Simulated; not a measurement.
# TiAl₂O₅ (Cmcm):H_i (+1), one setting at a time

Aim: to see which settings move the highest mode of the displaced atoms of H_i in TiAl₂O₅ (Cmcm) at charge +1, by how much and at what price.

Plane-wave PAW DFT at the zone centre of each supercell. After a relaxation a few atoms at the defect (those nearest to its light atom or its centre) are displaced, the others held, and the harmonic modes are solved. Times come from shared hosts of several kinds and count the displaced-atom runs alone. These are calculated values, not measurements.

Starting site of the defect: bond centre, by O. In the base set-up the atom that carries the highest mode (H) ends with O at 1.01, O at 1.97, O at 1.97, Al at 2.12 and Al at 2.12 Å as nearest neighbours. The structures are local minima reached from one kind of start; other sites or distortions can lie lower, and none is compared here.

## 1. Size of the cell

Images of the defect overlap, and the zone centre samples the host's bands coarsely; both fade as cells grow, though unevenly, since the sampling depends on the cell's shape. All at LDA, 420 eV.

```tsv
host atoms (repeat)	highest modes (cm⁻¹)	highest lies on	atoms displaced	wall time × threads	note
64 (7.1 Å)	3154, 1002, 791	H65, share 0.94	6	72 s × 4	
96 (9.5 Å)	3329, 950, 780	H97, share 0.95	6	2.3 min × 4	
128 (9.5 Å)	3318, 949, 779	H129, share 0.95	6	6.1 min × 4
```

Over cells of 64 to 128 atoms the highest mode of the displaced atoms lies between 3154 and 3329 cm⁻¹, ends at 3318 and is still moving by 10 cm⁻¹ between the last two steps. It doesn't move in one direction.

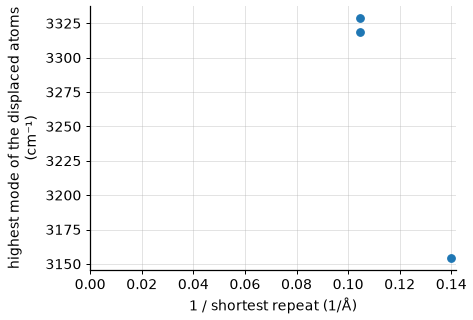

The highest mode of the displaced atoms against the inverse repeat of the cell.

## 2. Plane-wave cutoff

The host’s cell is kept, and all else is run anew at each cutoff; differences of energies settle sooner than total energies. 64 host atoms, LDA.

```tsv
cutoff (eV)	highest modes (cm⁻¹)	highest lies on	atoms displaced	wall time × threads	note
420	3154, 1002, 791	H65, share 0.94	6	72 s × 4	
520	3161, 1004, 789	H65, share 0.94	6	98 s × 4	
700	3159, 1004, 790	H65, share 0.94	6	75 s × 4
```

Against the cutoff it is within about 10 cm⁻¹ of the last value from 420 eV on. The lowest cutoff compared, 420 eV, is off by 4 cm⁻¹.

## 3. Functional

Each functional has its own host cell and relaxed structures. 64 host atoms.

```tsv
functional	highest modes (cm⁻¹)	highest lies on	atoms displaced	wall time × threads	note
LDA	3154, 1002, 791	H65, share 0.94	6	72 s × 4	
PBEsol	3218, 1006, 769	H65, share 0.94	6	89 s × 4
```

The functionals span 63 cm⁻¹, from LDA (3154) to PBEsol (3218).

## 4. Number of displaced atoms

A local mode needs only the atoms that take part in it. 64 host atoms, LDA.

```tsv
asked for	highest modes (cm⁻¹)	highest lies on	atoms displaced	wall time × threads	note
1	3068, 958, 723	H65, share 1.00	1	12 s × 4	
2	3154, 964, 748	H65, share 0.95	2	21 s × 4	
4	3154, 980, 781	H65, share 0.95	4	40 s × 4	
6	3154, 1002, 791	H65, share 0.94	6	72 s × 4	
8	3154, 1003, 798	H65, share 0.94	8	74 s × 4	
14	3155, 1010, 847	H65, share 0.94	14	2.1 min × 4
```

Against the number of displaced atoms the highest mode is within about 10 cm⁻¹ of the last value from 2 atoms on. The lower modes can settle later.

## 5. Outcome

| Quantity | Value |
| --- | --- |
| highest mode of the displaced atoms, largest cell compared (128 atoms, LDA) | 3318 cm⁻¹ |
| spread over the cutoffs | 6 cm⁻¹ |
| spread over these functionals | 63 cm⁻¹ |

What this shows: Among the rows shown, the highest mode of the displaced atoms spans, largest first: the cell (size and shape) (174 cm⁻¹), the number of displaced atoms (87 cm⁻¹), the local or semilocal functional (63 cm⁻¹) and the cutoff (6 cm⁻¹). Each range rests on a few rows, one of which can set it, so near ranges are not ranked by this. Harmonic modes with the far atoms held. The modes aren't set against the host's spectrum here; a mode inside it is discrete only because the far atoms are held. 2 more set-ups of this series ran and are not shown (cutoff 280, cutoff 340): failed, did not pass the tests of state used here, repeated a row, stood alone in its kind, or finished and is held back. With them the ranges can be wider and the order can change.

Measured cost of this study's runs, whether or not they are used above, on shared hosts:

| run | level | formula | atoms | charge | k-mesh | cutoff | hardware | runs | wall time |
| --- | --- | --- | --- | --- | --- | --- | --- | --- | --- |
| relaxation of atoms | PBEsol | Ti8Al16HO40; TiAl2O5 | 32 to 65 | 0 to +1 | 1×1×1 to 2×1×1 | 420 eV | 4 threads of Intel Xeon 6975P-C (Granite Rapids) | 2 | 8.8 to 34 s each |
| write-host-input (post-processing) | PBEsol | TiAl2O5 | 16 | 0 | – | – | 4 threads of Intel Xeon 6975P-C (Granite Rapids) | 2 | 0.35 to 0.37 s each |
| SCF, from a saved state | PBEsol | Ti8Al16HO40 | 65 | +1 | 1×1×1 | 420 eV | 4 threads of Intel Xeon 6975P-C (Granite Rapids) | 1 | 2.3 s |
| SCF, from a saved state | PBEsol, spin-polarised | Ti8Al16HO40 | 65 | 0 | 1×1×1 | 420 eV | 4 threads of Intel Xeon 6975P-C (Granite Rapids) | 1 | 9.5 s |
| SCF | PBEsol | TiAl2O5 | 32 | 0 | 2×1×1 | 420 eV | 4 threads of Intel Xeon 6975P-C (Granite Rapids) | 1 | 1.9 s |
| SCF and bands | PBEsol | TiAl2O5 | 16 | 0 | 8×8×3 | 420 eV | 4 threads of Intel Xeon 6975P-C (Granite Rapids) | 1 | 13 s |
| place-levels (post-processing) | PBEsol | Ti8Al16HO40 | 65 | 0 | – | – | 4 threads of Intel Xeon 6975P-C (Granite Rapids) | 1 | 0.12 s |
| DFPT phonons | PBEsol | TiAl2O5 | 16 | 0 | 7×7×3 | 420 eV | 4 threads of Intel Xeon 6975P-C (Granite Rapids) | 2 | 4.7 to 5.4 min each |
| phonons of some atoms, from a saved state | PBEsol | Ti8Al16HO40 | 65 | +1 | 1×1×1 | 420 eV | 4 threads of Intel Xeon 6975P-C (Granite Rapids) | 1 | 89 s |
| cell relaxation | PBEsol | TiAl2O5 | 16 | 0 | 8×8×3 | 420 eV | 4 threads of Intel Xeon 6975P-C (Granite Rapids) | 1 | 25 s |
| SCF | PBEsol | TiAl2O5 | 16 to 64 | 0 | 1×1×1 to 8×8×3 | 420 eV | 4 threads of AMD EPYC 9R45 (Zen 5) | 2 | 1.1 to 1.6 s each |
| relaxation of atoms | PBEsol | TiAl2O5 | 64 | 0 | 1×1×1 | 420 eV | 4 threads of AMD EPYC 9R45 (Zen 5) | 1 | 6 s |
| relaxation of atoms | LDA | Ti8Al16HO40; TiAl2O5; Ti12Al24HO60 | 16 to 97 | 0 to +1 | 1×1×1 to 3×2×1 | 420 eV | 4 threads of Intel Xeon 6975P-C (Granite Rapids) | 6 | 1.4 to 70 s each |
| write-host-input (post-processing) | LDA | TiAl2O5 | 16 | 0 | – | – | 4 threads of Intel Xeon 6975P-C (Granite Rapids) | 4 | 0.29 to 0.34 s each |
| SCF | LDA | Ti8Al16HO40; TiAl2O5; Ti12Al24HO60 | 16 to 97 | 0 to +1 | 1×1×1 to 8×8×3 | 420 eV | 4 threads of Intel Xeon 6975P-C (Granite Rapids) | 5 | 1.3 to 8 s each |
| SCF | LDA, spin-polarised | Ti8Al16HO40; Ti12Al24HO60 | 65 to 97 | 0 | 1×1×1 | 420 eV | 4 threads of Intel Xeon 6975P-C (Granite Rapids) | 2 | 9.1 to 21 s each |
| SCF and bands | LDA | TiAl2O5 | 16 | 0 | 3×2×1 to 8×8×3 | 420 eV | 4 threads of Intel Xeon 6975P-C (Granite Rapids) | 2 | 10 to 11 s each |
| place-levels (post-processing) | LDA | Ti8Al16HO40; Ti12Al24HO60 | 65 to 97 | 0 | – | – | 4 threads of Intel Xeon 6975P-C (Granite Rapids) | 2 | 0.11 s each |
| phonons of some atoms, from a saved state | LDA | Ti8Al16HO40; Ti12Al24HO60 | 65 to 97 | +1 | 1×1×1 | 420 eV | 4 threads of Intel Xeon 6975P-C (Granite Rapids) | 6 | 12 s to 2.3 min each |
| cell relaxation | LDA | TiAl2O5 | 16 | 0 | 8×8×3 | 420 eV | 4 threads of Intel Xeon Platinum 8488C (Sapphire Rapids) | 1 | 30 s |
| SCF | LDA | TiAl2O5; Ti8Al16HO40; Ti16Al32HO80 | 16 to 129 | 0 to +1 | 1×1×1 to 8×8×3 | 420 eV to 520 eV | 4 threads of Intel Xeon Platinum 8488C (Sapphire Rapids) | 11 | 1.7 to 19 s each |
| relaxation of atoms | LDA | TiAl2O5; Ti8Al16HO40; Ti16Al32HO80 | 16 to 129 | 0 to +1 | 1×1×1 to 4×2×1 | 420 eV to 520 eV | 4 threads of Intel Xeon Platinum 8488C (Sapphire Rapids) | 11 | 2.4 s to 2.6 min each |
| SCF | LDA, spin-polarised | Ti8Al16HO40; Ti16Al32HO80 | 65 to 129 | 0 | 1×1×1 | 420 eV to 520 eV | 4 threads of Intel Xeon Platinum 8488C (Sapphire Rapids) | 3 | 12 to 46 s each |
| SCF and bands | LDA | TiAl2O5 | 16 | 0 | 4×2×1 to 8×8×3 | 420 eV to 520 eV | 4 threads of Intel Xeon Platinum 8488C (Sapphire Rapids) | 3 | 14 to 20 s each |
| place-levels (post-processing) | LDA | Ti8Al16HO40; Ti16Al32HO80 | 65 to 129 | 0 | – | – | 4 threads of Intel Xeon Platinum 8488C (Sapphire Rapids) | 3 | 0.14 to 0.16 s each |
| phonons of some atoms, from a saved state | LDA | Ti8Al16HO40; Ti16Al32HO80 | 65 to 129 | +1 | 1×1×1 | 420 eV to 520 eV | 4 threads of Intel Xeon Platinum 8488C (Sapphire Rapids) | 3 | 72 s to 6.1 min each |
| write-host-input (post-processing) | LDA | TiAl2O5 | 16 | 0 | – | – | 4 threads of Intel Xeon Platinum 8488C (Sapphire Rapids) | 4 | 0.38 to 0.45 s each |
| SCF | LDA | TiAl2O5; Ti8Al16HO40 | 16 to 65 | 0 to +1 | 1×1×1 to 8×8×3 | 700 eV | 4 threads of AMD EPYC 9R45 (Zen 5) | 4 | 1.8 to 8.5 s each |
| relaxation of atoms | LDA | TiAl2O5; Ti8Al16HO40 | 32 to 65 | 0 to +1 | 1×1×1 to 2×1×1 | 700 eV | 4 threads of AMD EPYC 9R45 (Zen 5) | 4 | 7.2 to 34 s each |
| write-host-input (post-processing) | LDA | TiAl2O5 | 16 | 0 | – | – | 4 threads of AMD EPYC 9R45 (Zen 5) | 2 | 0.23 to 0.27 s each |
| SCF | LDA, spin-polarised | Ti8Al16HO40 | 65 | 0 | 1×1×1 | 700 eV | 4 threads of AMD EPYC 9R45 (Zen 5) | 1 | 11 s |
| SCF and bands | LDA | TiAl2O5 | 16 | 0 | 8×8×3 | 700 eV | 4 threads of AMD EPYC 9R45 (Zen 5) | 1 | 13 s |
| place-levels (post-processing) | LDA | Ti8Al16HO40 | 65 | 0 | – | – | 4 threads of AMD EPYC 9R45 (Zen 5) | 1 | 0.09 s |
| phonons of some atoms, from a saved state | LDA | Ti8Al16HO40 | 65 | +1 | 1×1×1 | 700 eV | 4 threads of AMD EPYC 9R45 (Zen 5) | 1 | 75 s |
| DFPT phonons | LDA | TiAl2O5 | 16 | 0 | 7×7×3 | 420 eV | 4 threads of Intel Xeon Platinum 8488C (Sapphire Rapids) | 1 | 6.2 min |

Each time is that of one step. Some steps read the files of earlier runs, which need not all be listed here.

[Logs are printed without paths, hosts, clocks, repeated set-up lines and the standing remarks that a program may print on its own settings, such as how far it seeks lower states.]

[Hosts, paths, dates, database ids (printed as entryN), source tags and the programs' standing remarks are cut or masked in the printed files.]
